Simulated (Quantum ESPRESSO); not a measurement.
## Relaxation of cell and atoms, with input and output: NiSi2 (part 1 of 3)

- system: NiSi2 (Fm-3m, 3 atoms in the cell)
- method: Kohn-Sham DFT of a periodic cell, PBEsol with rVV10, GBRV 1.5 PBEsol, spin-polarised (Quantum ESPRESSO 7.5)

The structure derives from an entry of the Crystallography Open Database.

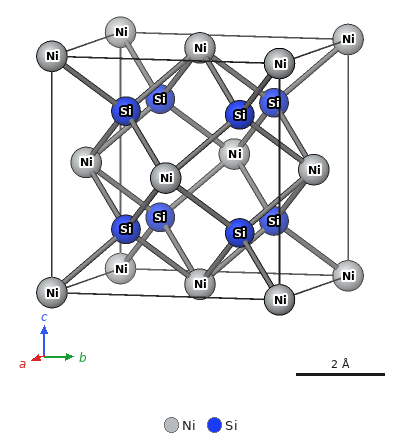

Figure 1. The structure as given in the input (ball-and-stick view of the cell 4 times as large as that of the calculation, set on its symmetry axes, seen slightly off an axis). An atom can appear more than once, as a periodic image.

### Input file
```
&CONTROL
  calculation = 'vc-relax'
  prefix = 'pwscf'
  outdir = './tmp'
  pseudo_dir = './pseudo'
  tprnfor = .true.
  tstress = .true.
  disk_io = 'low'
  nstep = 40
  forc_conv_thr = 0.0004
  etot_conv_thr = 1d-05
/
&SYSTEM
  ibrav = 0
  A = 3.82261926
  nat = 3
  ntyp = 2
  ecutwfc = 45
  ecutrho = 360
  nbnd = 23
  input_dft = 'sla+pw+psx+psc+vv10'
  occupations = 'smearing'
  smearing = 'fd'
  degauss = 0.00367493
  nspin = 2
  starting_magnetization(1) = 0.0556
  starting_magnetization(2) = 0
/
&ELECTRONS
  conv_thr = 6d-10
  electron_maxstep = 120
  mixing_beta = 0.3
/
&IONS
  ion_dynamics = 'bfgs'
/
&CELL
  cell_dynamics = 'bfgs'
  press = 0
  press_conv_thr = 0.3
/
ATOMIC_SPECIES
Ni    58.6934 ni_pbesol_v1.4.uspp.F.UPF
Si    28.0850 si_pbesol_v1.uspp.F.UPF
CELL_PARAMETERS alat
   0.0000000000    0.7071067810    0.7071067810
   0.7071067810    0.0000000000    0.7071067810
   0.7071067810    0.7071067810    0.0000000000
ATOMIC_POSITIONS alat
Ni     0.0000000000    0.0000000000    0.0000000000
Si     1.0606601715    1.0606601715    1.0606601715
Si     0.3535533905    0.3535533905    0.3535533905
K_POINTS automatic
9 9 9 0 0 0
```

Launched with:
```bash
OMP_NUM_THREADS=1 mpirun -n 2 pw.x -nk 2 -in pw.in > pw.out
```

### What the program printed
```
This program is part of the open-source Quantum ESPRESSO suite
     for quantum simulation of materials; please cite
         "P. Giannozzi et al., J. Phys.:Condens. Matter 21 395502 (2009);
         "P. Giannozzi et al., J. Phys.:Condens. Matter 29 465901 (2017);
         "P. Giannozzi et al., J. Chem. Phys. 152 154105 (2020);
          URL
     in publications or presentations arising from this work. More details at

     IMPORTANT: XC functional enforced from input :
     Exchange-correlation= SLA+PW+PSX+PSC+VV10
                           (   1   4  10   8  26   0   0)
     Any further DFT definition will be discarded
     Please, verify this is what you really want

     Message from routine setup:
     using ibrav=0 with symmetry is DISCOURAGED, use correct ibrav instead

     K-points division:     npool     =       2
     Subspace diagonalization in iterative solution of the eigenvalue problem:
     a serial algorithm will be used

     G-vector sticks info
     --------------------
     sticks:   dense  smooth     PW     G-vecs:    dense   smooth      PW
     Sum        1285     649    199                30731    10969    1917

     Using Slab Decomposition

     bravais-lattice index     =            0
     lattice parameter (alat)  =       7.2237  a.u.
     unit-cell volume          =     266.5414 (a.u.)^3
     number of atoms/cell      =            3
     number of atomic types    =            2
     number of electrons       =        26.00
     number of Kohn-Sham states=           23
     kinetic-energy cutoff     =      45.0000  Ry
     charge density cutoff     =     360.0000  Ry
     scf convergence threshold =      6.0E-10
     mixing beta               =       0.3000
     number of iterations used =            8  plain     mixing
     energy convergence thresh.=      1.0E-05
     force convergence thresh. =      4.0E-04
     press convergence thresh. =      3.0E-01
     Exchange-correlation= SLA+PW+PSX+PSC+VV10
                           (   1   4  10   8  26   0   0)
     nstep                     =           40

     celldm(1)=   7.223703  celldm(2)=   0.000000  celldm(3)=   0.000000
     celldm(4)=   0.000000  celldm(5)=   0.000000  celldm(6)=   0.000000

     crystal axes: (cart. coord. in units of alat)
               a(1) = (   0.000000   0.707107   0.707107 )
               a(2) = (   0.707107   0.000000   0.707107 )
               a(3) = (   0.707107   0.707107   0.000000 )

     reciprocal axes: (cart. coord. in units 2 pi/alat)
               b(1) = ( -0.707107  0.707107  0.707107 )
               b(2) = (  0.707107 -0.707107  0.707107 )
               b(3) = (  0.707107  0.707107 -0.707107 )

     PseudoPot. # 1 for Ni read from file:
     ni_pbesol_v1.4.uspp.F.UPF
     Pseudo is Ultrasoft + core correction, Zval = 18.0
     Generated by new atomic code, or converted to UPF format
     Using radial grid of  865 points,  6 beta functions with:
                l(1) =   0
                l(2) =   0
                l(3) =   1
                l(4) =   1
                l(5) =   2
                l(6) =   2
     Q(r) pseudized with 10 coefficients,  rinner =    0.980   0.980   0.980
                                                       0.980   0.980

     PseudoPot. # 2 for Si read from file:
     si_pbesol_v1.uspp.F.UPF
     Pseudo is Ultrasoft + core correction, Zval =  4.0
     Generated by new atomic code, or converted to UPF format
     Using radial grid of  899 points,  6 beta functions with:
                l(1) =   0
                l(2) =   0
                l(3) =   1
                l(4) =   1
                l(5) =   2
                l(6) =   2
     Q(r) pseudized with  8 coefficients,  rinner =    0.900   0.900   0.900
                                                       0.900   0.900

     atomic species   valence    mass     pseudopotential
     Ni               18.00    58.69340     Ni( 1.00)
     Si                4.00    28.08500     Si( 1.00)

     Starting magnetic structure
     atomic species   magnetization
     Ni              0.056
     Si              0.000

     48 Sym. Ops., with inversion, found

   Cartesian axes

     site n.     atom                  positions (alat units)
         1        Ni     tau(   1) = (   0.0000000   0.0000000   0.0000000  )
         2        Si     tau(   2) = (   1.0606602   1.0606602   1.0606602  )
         3        Si     tau(   3) = (   0.3535534   0.3535534   0.3535534  )

     number of k points=    35  Fermi-Dirac smearing, width (Ry)=  0.0037
                       cart. coord. in units 2pi/alat
        k(    1) = (   0.0000000   0.0000000   0.0000000), wk =   0.0013717
        k(    2) = (   0.0785674   0.0785674  -0.0785674), wk =   0.0109739
        k(    3) = (   0.1571348   0.1571348  -0.1571348), wk =   0.0109739
        k(    4) = (   0.2357023   0.2357023  -0.2357023), wk =   0.0109739
        k(    5) = (   0.3142697   0.3142697  -0.3142697), wk =   0.0109739
        k(    6) = (   0.1571348  -0.0000000   0.0000000), wk =   0.0082305
        k(    7) = (   0.2357023   0.0785674  -0.0785674), wk =   0.0329218
        k(    8) = (   0.3142697   0.1571348  -0.1571348), wk =   0.0329218
        k(    9) = (   0.3928371   0.2357023  -0.2357023), wk =   0.0329218
        k(   10) = (  -0.2357023  -0.3928371   0.3928371), wk =   0.0329218
        k(   11) = (  -0.1571348  -0.3142697   0.3142697), wk =   0.0329218
        k(   12) = (  -0.0785674  -0.2357023   0.2357023), wk =   0.0329218
        k(   13) = (  -0.0000000  -0.1571348   0.1571348), wk =   0.0164609
        k(   14) = (   0.3142697  -0.0000000   0.0000000), wk =   0.0082305
        k(   15) = (   0.3928371   0.0785674  -0.0785674), wk =   0.0329218
        k(   16) = (   0.4714045   0.1571348  -0.1571348), wk =   0.0329218
        k(   17) = (  -0.1571348  -0.4714045   0.4714045), wk =   0.0329218
        k(   18) = (  -0.0785674  -0.3928371   0.3928371), wk =   0.0329218
        k(   19) = (   0.0000000  -0.3142697   0.3142697), wk =   0.0164609
        k(   20) = (   0.4714045  -0.0000000   0.0000000), wk =   0.0082305
        k(   21) = (   0.5499719   0.0785674  -0.0785674), wk =   0.0329218
        k(   22) = (  -0.0785674  -0.5499719   0.5499719), wk =   0.0329218
        k(   23) = (  -0.0000000  -0.4714045   0.4714045), wk =   0.0164609
        k(   24) = (   0.6285394  -0.0000000   0.0000000), wk =   0.0082305
        k(   25) = (   0.0000000  -0.6285394   0.6285394), wk =   0.0164609
        k(   26) = (   0.3142697   0.1571348   0.0000000), wk =   0.0329218
        k(   27) = (   0.3928371   0.2357023  -0.0785674), wk =   0.0658436
        k(   28) = (  -0.2357023  -0.3928371   0.5499719), wk =   0.0658436
        k(   29) = (   0.4714045   0.1571348   0.0000000), wk =   0.0329218
        k(   30) = (  -0.1571348  -0.4714045   0.6285394), wk =   0.0658436
        k(   31) = (  -0.0785674  -0.3928371   0.5499719), wk =   0.0658436
        k(   32) = (   0.0000000  -0.3142697   0.4714045), wk =   0.0329218
        k(   33) = (  -0.0785674  -0.5499719   0.7071068), wk =   0.0329218
        k(   34) = (  -0.0000000  -0.4714045   0.6285394), wk =   0.0329218
        k(   35) = (  -0.0785674  -0.3928371   0.7071068), wk =   0.0329218

     Dense  grid:    30731 G-vectors     FFT dimensions: (  45,  45,  45)

     Smooth grid:    10969 G-vectors     FFT dimensions: (  32,  32,  32)

     Check: negative core charge=   -0.000002
     Generating pointlists ...
     new r_m :   0.2526 (alat units)  1.8247 (a.u.) for type    1
     new r_m :   0.2526 (alat units)  1.8247 (a.u.) for type    2

     Initial potential from superposition of free atoms

     starting charge      23.9987, renormalised to      26.0000

Carrying out rVV10 run using the following parameters:
Nqs =      20    Nr_points =    1024   r_max =   100.000
b_value =  6.30000    beta =  0.00901
     q_mesh =  0.00010000  0.00030000  0.00058939  0.00100810
               0.00161396  0.00249058  0.00375900  0.00559430
               0.00824984  0.01209221  0.01765183  0.02569619
               0.03733578  0.05417739  0.07854596  0.11380545
               0.16482331  0.23864234  0.34545298  0.50000000

Gradients computed in Reciprocal space

     Starting wfcs are   21 randomized atomic wfcs +    2 random wfcs

     Self-consistent Calculation

     iteration #  1     ecut=    45.00 Ry     beta= 0.30
     Davidson diagonalization with overlap
     ethr =  1.00E-02,  avg # of iterations =  5.5

     total energy              =    -345.58981147 Ry
     estimated scf accuracy    <      51.43033072 Ry

     total magnetization       =     0.05 Bohr mag/cell
     absolute magnetization    =     0.10 Bohr mag/cell

     iteration #  2     ecut=    45.00 Ry     beta= 0.30
     Davidson diagonalization with overlap
     ethr =  1.00E-02,  avg # of iterations =  3.0

     total energy              =    -362.02681645 Ry
     estimated scf accuracy    <      18.20274678 Ry

     total magnetization       =     0.02 Bohr mag/cell
     absolute magnetization    =     0.05 Bohr mag/cell

     iteration #  3     ecut=    45.00 Ry     beta= 0.30
     Davidson diagonalization with overlap
     ethr =  1.00E-02,  avg # of iterations =  2.0

     total energy              =    -362.24557687 Ry
     estimated scf accuracy    <       3.94961419 Ry

     total magnetization       =     0.03 Bohr mag/cell
     absolute magnetization    =     0.07 Bohr mag/cell

     iteration #  4     ecut=    45.00 Ry     beta= 0.30
     Davidson diagonalization with overlap
     ethr =  1.00E-02,  avg # of iterations =  1.0

     total energy              =    -362.37136847 Ry
     estimated scf accuracy    <       1.01907983 Ry

     total magnetization       =     0.08 Bohr mag/cell
     absolute magnetization    =     0.12 Bohr mag/cell

     iteration #  5     ecut=    45.00 Ry     beta= 0.30
     Davidson diagonalization with overlap
     ethr =  3.92E-03,  avg # of iterations =  1.0

     total energy              =    -362.01688449 Ry
     estimated scf accuracy    <       0.61928893 Ry

     total magnetization       =     0.08 Bohr mag/cell
     absolute magnetization    =     0.15 Bohr mag/cell

     iteration #  6     ecut=    45.00 Ry     beta= 0.30
     Davidson diagonalization with overlap
     ethr =  2.38E-03,  avg # of iterations =  2.4

     total energy              =    -362.26803327 Ry
     estimated scf accuracy    <       0.74570624 Ry

     total magnetization       =     0.04 Bohr mag/cell
     absolute magnetization    =     0.10 Bohr mag/cell

     iteration #  7     ecut=    45.00 Ry     beta= 0.30
     Davidson diagonalization with overlap
     ethr =  2.38E-03,  avg # of iterations =  1.0

     total energy              =    -362.24424939 Ry
     estimated scf accuracy    <       0.77883999 Ry

     total magnetization       =     0.04 Bohr mag/cell
     absolute magnetization    =     0.10 Bohr mag/cell

     iteration #  8     ecut=    45.00 Ry     beta= 0.30
     Davidson diagonalization with overlap
     ethr =  2.38E-03,  avg # of iterations =  1.0

     total energy              =    -362.14530550 Ry
     estimated scf accuracy    <       0.54754374 Ry

     total magnetization       =     0.05 Bohr mag/cell
     absolute magnetization    =     0.09 Bohr mag/cell

     iteration #  9     ecut=    45.00 Ry     beta= 0.30
     Davidson diagonalization with overlap
     ethr =  2.11E-03,  avg # of iterations =  1.0

     total energy              =    -362.18453415 Ry
     estimated scf accuracy    <       0.00785699 Ry

     total magnetization       =     0.03 Bohr mag/cell
     absolute magnetization    =     0.05 Bohr mag/cell

     iteration # 10     ecut=    45.00 Ry     beta= 0.30
     Davidson diagonalization with overlap
     ethr =  3.02E-05,  avg # of iterations =  2.5

     total energy              =    -362.18419743 Ry
     estimated scf accuracy    <       0.00363052 Ry

     total magnetization       =     0.02 Bohr mag/cell
     absolute magnetization    =     0.04 Bohr mag/cell

[... 74 further cycles ...]
     iteration # 15     ecut=    45.00 Ry     beta= 0.30
     Davidson diagonalization with overlap
     ethr =  1.62E-06,  avg # of iterations =  2.2

     total energy              =    -362.18416510 Ry
     estimated scf accuracy    <       0.00000538 Ry

     total magnetization       =     0.00 Bohr mag/cell
     absolute magnetization    =     0.00 Bohr mag/cell

     iteration # 16     ecut=    45.00 Ry     beta= 0.30
     Davidson diagonalization with overlap
     ethr =  2.07E-08,  avg # of iterations =  2.1

     total energy              =    -362.18416647 Ry
     estimated scf accuracy    <       0.00000437 Ry

     total magnetization       =     0.00 Bohr mag/cell
     absolute magnetization    =     0.00 Bohr mag/cell

     iteration # 17     ecut=    45.00 Ry     beta= 0.30
     Davidson diagonalization with overlap
     ethr =  1.68E-08,  avg # of iterations =  1.0

     total energy              =    -362.18416597 Ry
     estimated scf accuracy    <       0.00000257 Ry

     total magnetization       =     0.00 Bohr mag/cell
     absolute magnetization    =     0.00 Bohr mag/cell

     iteration # 18     ecut=    45.00 Ry     beta= 0.30
     Davidson diagonalization with overlap
     ethr =  9.88E-09,  avg # of iterations =  1.0

     total energy              =    -362.18416622 Ry
     estimated scf accuracy    <          3.5E-09 Ry

     total magnetization       =     0.00 Bohr mag/cell
     absolute magnetization    =     0.00 Bohr mag/cell

     iteration # 19     ecut=    45.00 Ry     beta= 0.30
     Davidson diagonalization with overlap
     ethr =  1.35E-11,  avg # of iterations =  5.0

     total energy              =    -362.18416624 Ry
     estimated scf accuracy    <          1.3E-09 Ry

     total magnetization       =     0.00 Bohr mag/cell
     absolute magnetization    =     0.00 Bohr mag/cell

     iteration # 20     ecut=    45.00 Ry     beta= 0.30
     Davidson diagonalization with overlap
     ethr =  4.99E-12,  avg # of iterations =  1.3

     total energy              =    -362.18416624 Ry
     estimated scf accuracy    <          8.6E-10 Ry

     total magnetization       =     0.00 Bohr mag/cell
     absolute magnetization    =     0.00 Bohr mag/cell

     iteration # 21     ecut=    45.00 Ry     beta= 0.30
     Davidson diagonalization with overlap
     ethr =  3.32E-12,  avg # of iterations =  1.5

     total energy              =    -362.18416624 Ry
     estimated scf accuracy    <          4.1E-11 Ry

     total magnetization       =     0.00 Bohr mag/cell
     absolute magnetization    =     0.00 Bohr mag/cell

     iteration # 22     ecut=    45.00 Ry     beta= 0.30
     Davidson diagonalization with overlap
     ethr =  1.59E-13,  avg # of iterations =  3.0

     total energy              =    -362.18416624 Ry
     estimated scf accuracy    <          4.6E-10 Ry

     total magnetization       =     0.00 Bohr mag/cell
     absolute magnetization    =     0.00 Bohr mag/cell

     iteration # 23     ecut=    45.00 Ry     beta= 0.30
     Davidson diagonalization with overlap
     ethr =  1.59E-13,  avg # of iterations =  2.0

     total energy              =    -362.18416624 Ry
     estimated scf accuracy    <          7.1E-11 Ry

     total magnetization       =    -0.00 Bohr mag/cell
     absolute magnetization    =     0.00 Bohr mag/cell

     iteration # 24     ecut=    45.00 Ry     beta= 0.30
     Davidson diagonalization with overlap
     ethr =  1.59E-13,  avg # of iterations =  2.0

     Magnetic moment per site  (integrated on atomic sphere of radius R)
     atom   1 (R=0.253)  charge= 16.6034  magn= -0.0000
     atom   2 (R=0.253)  charge=  1.7732  magn=  0.0000
     atom   3 (R=0.253)  charge=  1.7732  magn=  0.0000

     End of self-consistent calculation

 ------ SPIN UP ------------

          k = 0.0000 0.0000 0.0000 (  1363 PWs)   bands (ev):

   -91.0749 -51.6263 -51.6263 -51.6263  -0.7062   8.0154   8.0154   8.0154
     9.7360   9.7360  13.2003  15.1113  15.1113  15.1113  15.5431  15.5431
    15.5431  18.0624  18.0624  18.0624  20.3068  20.3068  22.1803

          k = 0.0790 0.0790-0.0790 (  1351 PWs)   bands (ev):

   -91.0749 -51.6264 -51.6263 -51.6263  -0.5202   7.6555   8.0738   8.0738
     9.7017   9.7017  12.6895  14.0043  14.3174  14.3174  16.3101  16.3101
    17.2952  17.5334  17.5334  17.7508  21.4575  21.4575  23.0451

          k = 0.1580 0.1580-0.1580 (  1339 PWs)   bands (ev):

   -91.0749 -51.6268 -51.6264 -51.6264   0.0321   6.6669   8.2194   8.2194
     9.6528   9.6528  11.1384  13.4129  13.4129  14.3770  15.9987  15.9987
    16.9642  18.3694  18.3694  19.0936  23.5795  23.5795  25.3454

          k = 0.2371 0.2371-0.2371 (  1338 PWs)   bands (ev):

   -91.0749 -51.6272 -51.6264 -51.6264   0.9306   5.2433   8.3635   8.3635
     9.7123   9.7123  10.0702  12.5589  12.5589  14.8314  15.4592  15.4592
    16.3704  20.0917  20.0917  20.7838  25.9254  25.9254  27.2164

          k = 0.3161 0.3161-0.3161 (  1344 PWs)   bands (ev):

   -91.0749 -51.6274 -51.6265 -51.6265   2.1144   3.7031   8.4282   8.4282
     9.5852   9.8882   9.8882  11.9450  11.9450  15.0359  15.2078  15.2078
    16.0834  22.0036  22.0036  22.6721  25.0742  25.0742  25.2586

          k = 0.1580-0.0000 0.0000 (  1331 PWs)   bands (ev):

   -91.0749 -51.6264 -51.6263 -51.6263  -0.4582   7.6777   8.0395   8.0395
     9.5758   9.7837  13.1048  13.3974  13.3974  14.5241  15.9388  16.4025
    17.5661  17.5661  18.3953  18.3953  20.3734  22.1984  23.2829

          k = 0.2371 0.0790-0.0790 (  1342 PWs)   bands (ev):

   -91.0749 -51.6267 -51.6264 -51.6264  -0.0280   7.0149   8.1158   8.1670
     9.3979   9.8127  11.6151  12.6030  13.2463  14.0587  16.1558  16.4019
    17.5278  18.0750  19.2027  19.4193  21.6767  23.7578  24.9850

          k = 0.3161 0.1580-0.1580 (  1336 PWs)   bands (ev):

   -91.0749 -51.6271 -51.6265 -51.6265   0.7556   5.8099   8.2547   8.3014
     9.3156   9.8669  10.2688  11.9467  12.4573  14.1086  16.4765  16.6261
    17.1176  17.8734  20.8559  21.2286  23.8946  25.8320  27.2327

          k = 0.3951 0.2371-0.2371 (  1335 PWs)   bands (ev):

   -91.0749 -51.6274 -51.6265 -51.6265   1.8538   4.3197   8.2868   8.3942
     9.3273   9.7354   9.9477  11.5268  11.6677  14.1547  15.9715  16.7385
    16.9291  19.3901  22.5881  23.0778  24.7723  24.9114  27.0561

          k =-0.2371-0.3951 0.3951 (  1342 PWs)   bands (ev):

   -91.0749 -51.6274 -51.6266 -51.6265   2.6564   3.3968   8.1609   8.5080
     9.2959   9.8057   9.9179  11.1817  11.6824  14.3019  15.5955  16.4027
    17.2401  21.4741  21.8100  22.3049  25.6039  25.6245  25.8781

          k =-0.1580-0.3161 0.3161 (  1333 PWs)   bands (ev):

   -91.0749 -51.6273 -51.6266 -51.6265   1.4572   4.8174   8.0414   8.5617
     9.5116   9.6835   9.9268  11.2637  12.4334  14.6581  15.4441  15.9701
    17.7465  19.7989  20.2124  23.0988  24.2305  26.0108  27.8755

          k =-0.0790-0.2371 0.2371 (  1350 PWs)   bands (ev):
```

The Quantum ESPRESSO run behind this (3 atoms in its input) took 2.1 min of wall time on 2 MPI ranks of Intel Xeon 6975P-C (Granite Rapids). The host was shared with other jobs.
